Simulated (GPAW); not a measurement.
Two runs on BiTeI (P3m1).

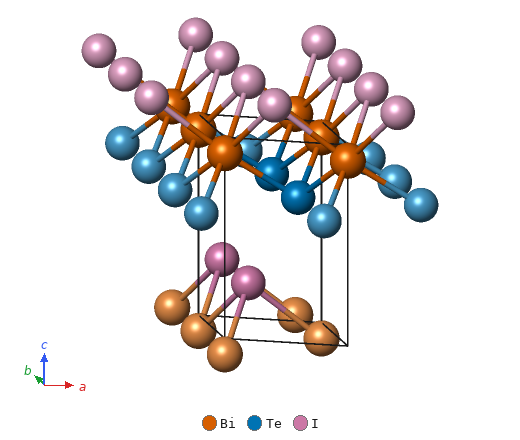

The structure (bismuth orange, tellurium blue, iodine pink). 1×2×1 cells are drawn. Some periodic images of atoms are drawn too.

```xyz
3
Lattice="4.3391 0.0000 0.0000 -2.1696 3.7578 0.0000 0.0000 0.0000 6.8540" Properties=species:S:1:pos:R:3 pbc="T T T"
Bi    0.0000    0.0000    6.3148
Te    2.1696    1.2526    4.7079
I     0.0000    2.5052    1.4468
```

The lattice is a measured one from papers, the positions are the Materials Project's; both are kept fixed. Spin-orbit coupling is left out unless a run names it.

The first (GPAW, G0W0 on LDA, PAW, 3×3×4 mesh, 253 bands, screening to 100 eV, Godby-Needs plasmon pole) moved the gap on the mesh from 1.20 eV to 1.70 eV.

Question: What gap does the second give (GPAW, G0W0 on LDA, PAW, 3×3×4 mesh, 253 bands, screening to 100 eV, full frequency, Hilbert transform)?

1.68 eV, that is −0.02 eV from the first. These two treatments agree here; that need not hold for other pole counts or grids.

These stock PAW sets were not made for GW; the filled d or f shell of I and Te lies in the frozen core, which bears on start and correction.

In the G0W0 run levels were corrected at 2 k points alone, so a gap called «on the mesh» is the least over those, and an edge elsewhere would be missed.

Wall times in the study that this comes from, which may hold more runs than are used here (GPAW, LDA, BiTeI, 3 atoms, k-mesh 3×3×4, cutoff 450 eV), all on 8 MPI ranks of AMD EPYC 9B45 (Zen 5), shared host:

| run | bands | screening cutoff | frequencies | wall time |
| --- | --- | --- | --- | --- |
| states at fixed density | 263 | – | – | 15 s |
| G0W0 | 253 | 100 eV | plasmon pole | 36 s |
| G0W0 | 253 | 100 eV | full frequency | 60 s |

Each time is that of one step. Some steps read the files of earlier runs, which need not all be listed here.

[Paths, hosts, dates, memory and timing lines, banners, echoed tables and standing remarks are left out of the program output.]

[Logs are printed without paths, hosts, clocks, repeated set-up lines and the standing remarks that a program may print on its own settings, such as how far it seeks lower states.]

[Runs of the session that timed out or met a known fault of the program may be left out.]

[Hosts, paths, dates, database ids (printed as entryN), source tags and the programs' standing remarks are cut or masked in the printed files.]
